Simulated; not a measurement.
# MnCl₂: which moments are parallel?

MnCl₂ in the trigonal space group R3̄m. Collinear spins, PBEsol+U. Arrows show the moments; their direction in space is only a way to draw them. Other atoms are drawn small. Thin lines mark a cell that repeats in the calculation.

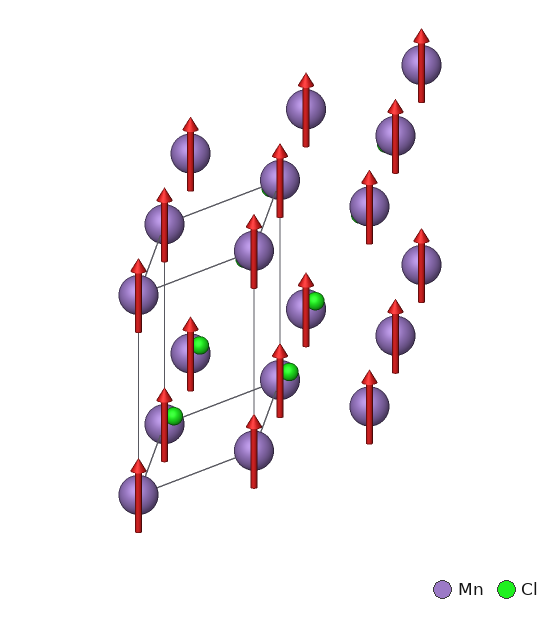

The Mn atoms carry 4.51 μB each, as the program attributes them to the atoms. The cell that ran holds one such atom, so the moments of all Mn atoms are parallel by construction. One run doesn't tell whether another order has a lower energy.

The run (SCF, PBEsol+U, spin-polarised, MnCl2, 3 atoms, k-mesh 10×10×10, cutoff 420 eV) took 13 s on 4 threads of Arm Neoverse V1, shared host.
